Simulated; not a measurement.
**Field-gradient calculation, with input and output: ZnS (part 1 of 2)**

ZnS (P6₃mc, 12 atoms in the cell), computed with DFT, r2SCAN, plane-wave PAW, default files, scalar-relativistic, no spin polarisation.

The structure derives from an entry of the Crystallography Open Database. It belongs to a series of runs on one base structure; here: functional r2SCAN.

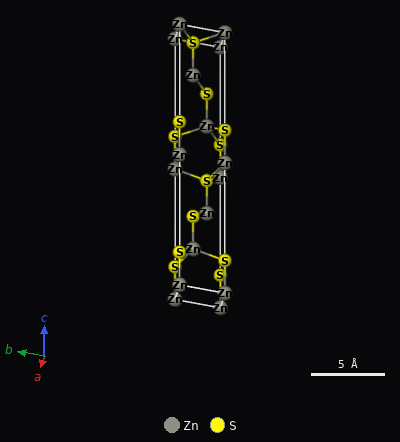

Fig. 1: The structure (ball-and-stick view of the cell of the calculation, seen at an oblique angle). Near neighbours in the crystal (not all of them lie inside the picture): Zn has 4 S at 2.33 to 2.34 Å; S has 4 Zn at 2.33 to 2.34 Å.

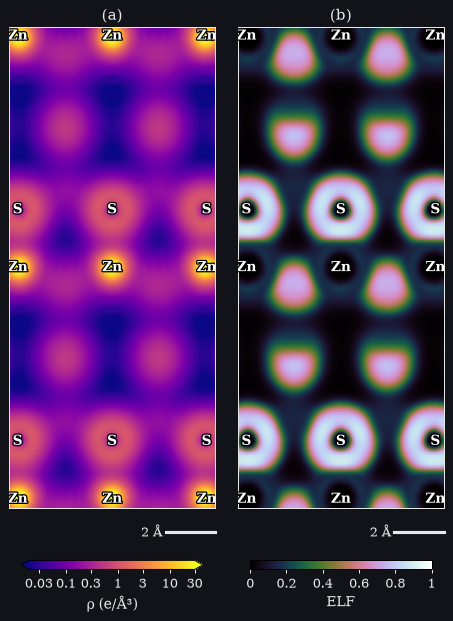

Fig. 2: (a) valence pseudo-density; (b) ELF on the (010) plane of the conventional cell. The section cuts through Zn and S sites. Zn–S (2.34 Å): ρ is about 0.51 e/Å³ halfway; the ELF is about 0.60 at the midpoint. Away from the nuclei the density in this plane falls to 0.01 e/Å³ at its lowest. Core electrons are frozen (PAW), so the fields are smoothed inside the atomic spheres.

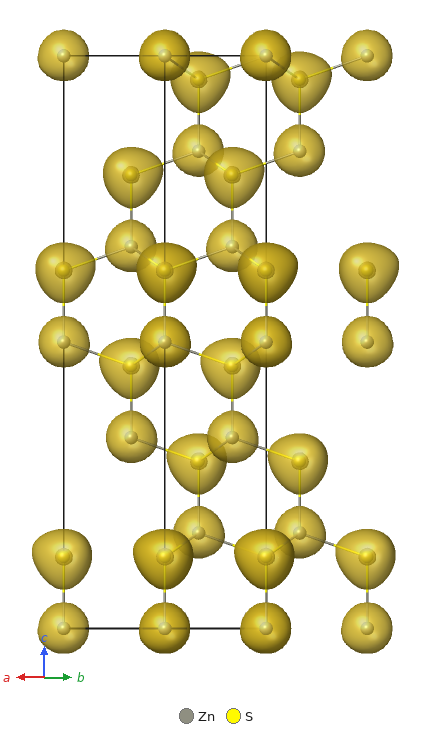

Fig. 3: Isosurface of the valence electron density at 0.6 e/Å³ (yellow), seen along [110]. Sticks mark near contacts. The outline is the cell set on symmetry axes. At this value the density breaks into separate islands; it holds about 70 % of the electrons treated as valence. It is pinched off along the Zn–S (2.33 Å) contacts. On the grid the lowest density along these lines, outside the cores, is 0.48 e/Å³ (Zn–S, 2.33 Å).

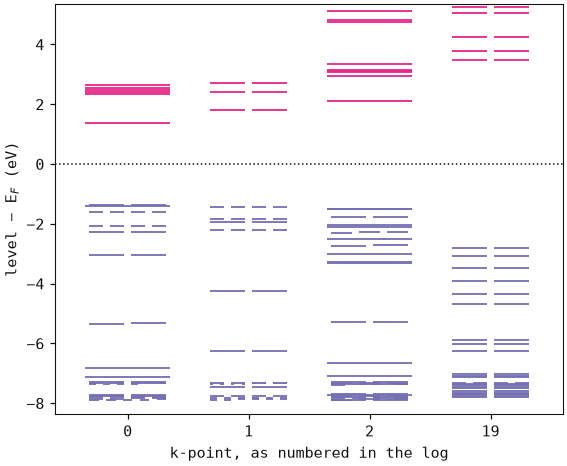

Fig. 4: Kohn–Sham levels near the Fermi level (dotted) at the few k-points that the log prints; levels within 0.02 eV of each other stand side by side. Among these points the highest filled and lowest empty levels are 2.72 eV apart, which is the gap on the mesh.

The input and output of the run follow.

## Input file
```yaml
crystal:
  lattice:
    - [3.812, 0.0, 0.0]
    - [-1.906, 3.3012888392, 0.0]
    - [0.0, 0.0, 18.68999]
  atoms:
    - { symbol: Zn, position: [0.0, 0.0, 0.0] }
    - { symbol: Zn, position: [0.0, 0.0, 0.5] }
    - { symbol: Zn, position: [0.3333333333, 0.6666666667, 0.16667] }
    - { symbol: Zn, position: [0.6666666667, 0.3333333333, 0.66667] }
    - { symbol: Zn, position: [0.6666666667, 0.3333333333, 0.33333] }
    - { symbol: Zn, position: [0.3333333333, 0.6666666667, 0.83333] }
    - { symbol: S, position: [0.0, 0.0, 0.125] }
    - { symbol: S, position: [0.0, 0.0, 0.625] }
    - { symbol: S, position: [0.3333333333, 0.6666666667, 0.29167] }
    - { symbol: S, position: [0.6666666667, 0.3333333333, 0.79167] }
    - { symbol: S, position: [0.6666666667, 0.3333333333, 0.45833] }
    - { symbol: S, position: [0.3333333333, 0.6666666667, 0.95833] }
kpoints:
  mp_grid: { grid: [8, 8, 2] }
scf:
  occupations: { method: fermi_dirac, width: 0.01 }
hamiltonian:
  xc: r2scan
  pseudopotentials: { kind: paw }
output:
  forces: true
  stress: true
  populations: true
  efg:
    quadrupole_moments_barn: { Zn: 0.122, S: -0.0694 }
    contact_densities: true
  write_density: true
  write_potential: true
  elf: true
  volumetric_format: npy
```

Launched with:
```bash
dft run input.yaml --threads 1 --pin off --max-ram 3072MiB --backend cpu --events-out ev --progress --plain --runs-dir out
```

## The program's output
```
Engine: dft, aarch64-unknown-linux-gnu
Pseudopotentials: kind: paw
Pseudopotential: Zn, paw, valence charge 12, recommended cutoff 500 eV (meta_gga), Zn.paw
Pseudopotential: S, paw, valence charge 6, recommended cutoff 500 eV (meta_gga), S.paw
Functional definition: r2SCAN
  parameter k0 = 0.174
  parameter k1 = 0.065
  parameter a1 = 4.9479
  exchange = r2scan_x(k0 = k0, k1 = k1, a1 = a1)
  correlation = r2scan_c
Crystal: 12 atoms, lattice volume = 235.204 Å³
Basis set: ecut = 500 eV, 5895 PW (Γ), exchange–correlation on 120×120×576 points (64 copies of the dense FFT grid, shifted against one another)
Bands: 66, of which v1, the nominal top of the filled ones, is band 54 counted from 1 (53 counted from 0)
Symmetry: 12 space group operations
Space group: P63mc (ITA 186), of the structure as read, at distance tolerance 6.2e-5 Å
k-points: 20 of 128
Non-local potential: Zn, projectors of the file, l = 0: 2, l = 1: 2, l = 2: 3, l = 3: 1
Non-local potential: S, projectors of the file, l = 0: 2, l = 1: 2, l = 2: 2
PAW form: soft (Blöchl's): semilocal exchange-correlation on the pseudo side does not see the compensation charge
PAW frozen core: Zn, regenerated for the run's functional (the file was generated under x = pbe(κ = 0.804, μ = 0.2195149727645171), c = pbe(β = 0.06672455060314922))
PAW frozen core: S, regenerated for the run's functional (the file was generated under x = pbe(κ = 0.804, μ = 0.2195149727645171), c = pbe(β = 0.06672455060314922))
PAW one-centre angular grid: Zn, 590 points (default); XC on 261 of its mesh's 2673 points in the sphere
PAW one-centre angular grid: S, 302 points (default); XC on 160 Gauss nodes
Initial density: superposition of atomic densities (neutral atoms: chi_scale 0, normalization atom), corrected by the library's trained network
Initial wavefunctions: pseudopotential atomic-orbital guess
Functional: x = r2scan, c = r2scan; τ floored in thin density (d = 2e-4 eV/Å³)
SCF iter   1: F=—  HF=-25400.705850 eV  |F-HF|=—  |Δ(HF+E_count)|=         —  Δρ=1.54e-2  dr2=2.80e-1  dr2_τ=3.95e-2  ethr=1.77e-3  ⟨swp⟩=8.8  Hψ=6253  notcnv=0  defer=10
preconditioner: auto → Resta (q_TF=auto, 2.396 Å⁻¹)  ε∞=5.8  [insulator: Δε(μ)=2.706 eV  Ē_g=11.451 eV  σ=0.010 eV  W_gap=1.00  n_scr=68 (ndim 8)  ℏωp=25.2 eV  f_vac=0.031  D(μ)=0.00/eV (n_scr^D=0)  ε∞_Penn≈5.8]
SCF iter   2: F=—  HF=-25400.703168 eV  |F-HF|=—  |Δ(HF+E_count)|=   2.68e-3  Δρ=2.37e-3  dr2=8.09e-3  dr2_τ=1.63e-3  ethr=2.59e-4  ⟨swp⟩=3.0  Hψ=2702  notcnv=0  defer=95
SCF iter   3: F=—  HF=-25400.693595 eV  |F-HF|=—  |Δ(HF+E_count)|=   9.57e-3  Δρ=3.26e-3  dr2=1.17e-2  dr2_τ=8.90e-5  ethr=7.49e-6  ⟨swp⟩=2.9  Hψ=2423  notcnv=0  defer=95
SCF iter   4: F=—  HF=-25400.692652 eV  |F-HF|=—  |Δ(HF+E_count)|=   9.43e-4  Δρ=6.70e-4  dr2=5.86e-4  dr2_τ=2.58e-5  ethr=7.49e-6  ⟨swp⟩=3.0  Hψ=2314  notcnv=0  defer=95
SCF iter   5: F=—  HF=-25400.692730 eV  |F-HF|=—  |Δ(HF+E_count)|=   7.78e-5  Δρ=1.59e-4  dr2=4.96e-5  dr2_τ=1.35e-6  ethr=5.42e-7  ⟨swp⟩=2.3  Hψ=2317  notcnv=0  defer=95
SCF iter   6: F=—  HF=-25400.692614 eV  |F-HF|=—  |Δ(HF+E_count)|=   1.16e-4  Δρ=5.02e-5  dr2=4.26e-6  dr2_τ=2.08e-8  ethr=4.59e-8  ⟨swp⟩=2.0  Hψ=2305  notcnv=0  defer=95
SCF iter   7: F=—  HF=-25400.692616 eV  |F-HF|=—  |Δ(HF+E_count)|=   1.65e-6  Δρ=3.15e-5  dr2=1.38e-6  dr2_τ=1.24e-8  ethr=3.95e-9  ⟨swp⟩=2.0  Hψ=2185  notcnv=0  defer=95
SCF iter   8: F=—  HF=-25400.692615 eV  |F-HF|=—  |Δ(HF+E_count)|=   8.83e-7  Δρ=7.67e-6  dr2=1.15e-7  dr2_τ=2.15e-9  ethr=1.27e-9  ⟨swp⟩=2.0  Hψ=2185  notcnv=0  defer=95
SCF iter   9: F=-25400.692615 eV  HF=-25400.692615 eV  |F-HF|=2.26e-9  |Δ(HF+E_count)|=   3.95e-8  Δρ=1.18e-6  dr2=5.41e-9  dr2_τ=1.17e-10  ethr=9.26e-11  ⟨swp⟩=14.8  Hψ=9668  notcnv=0
SCF 1 converged in 9 iterations: F = -25400.692615 eV  dr2 = 5.41e-9
  greatest PAW one-centre occupation: 0.983 electrons in one spin orbital (limit 2), on the Zn atom at site 1 (counted from 0), in its partial waves of l = 2
SCF converged after 9 iterations
Free energy (F): -25400.692615 eV
Harris-Foulkes:  -25400.692615 eV  (|F-HF|=2.26e-9)
Internal energy: -25400.692615 eV  (E = F + TS)
E sigma→0 (E₀):  -25400.692615 eV
Fermi energy:    6.963207 eV
--- Per-component energies (eV) ---
  E_band       = -8.560331
  E_kinetic    = 1425.156349
  E_local      = -12260.510012  (includes V_loc(G=0)·N_el)
  E_nonlocal   = 3879.750668
  E_hartree    = 5144.295163
  E_xc         = -1294.647423
  E_vxc        = -889.246671  (∫ρ·V_xc dr)
  E_paw        = -14759.607874  (= ΣΔE_a)
  E_vpaw       = -2496.295095  (= ΣTr[D̂ρ^β])
  E_aug_tail   = -0.000416  (compensation charges beyond the density's cutoff)
  E_vtau       = 43.994990  (kinetic-family band-sum trace: ∫τ·v_τ [+ j·A + Jᵃ·Aᵃ] dr)
  E_ewald      = -7533.374756
  E_core_change = -1.754313  (= ΣΔE_core)
  E_smearing   = -0.000000  (= −TS)
  E_closure    = 0.000000  (closes the sum)
  Σ components = -25400.692615   (vs F -25400.692615, Δ=0.00e0)
--- Forces (eV/Å), atoms counted from 1 ---
  atom   1  Zn     0.00000000    -0.00000000    -0.00201221
  atom   2  Zn    -0.00000000     0.00000000    -0.00201221
  atom   3  Zn    -0.00000000     0.00000000     0.01226329
  atom   4  Zn    -0.00000000    -0.00000000     0.01226329
  atom   5  Zn     0.00000000     0.00000000     0.00191273
  atom   6  Zn     0.00000000    -0.00000000     0.00191273
  atom   7  S     -0.00000000    -0.00000000     0.02399096
  atom   8  S     -0.00000000     0.00000000     0.02399096
  atom   9  S      0.00000000    -0.00000000    -0.00518805
  atom  10  S      0.00000000     0.00000000    -0.00518805
  atom  11  S     -0.00000000    -0.00000000    -0.03098475
  atom  12  S     -0.00000000     0.00000000    -0.03098475
  max |Σ_I F_I| component: 3.60e-5 eV/Å
--- Stress (GPa, compression-positive) ---
       -0.135749      -0.000000       0.000000
       -0.000000      -0.135749       0.000000
        0.000000      -0.000000      -0.081387
  P = ⅓ Tr σ = -0.1176 GPa (-1.176 kbar)
```

Cost: the run behind this (12 atoms in its input) took 2.9 min on one thread of Arm Neoverse N1, with a peak memory of 1 GiB. The host was shared, so the time is rough. The program was a development build.
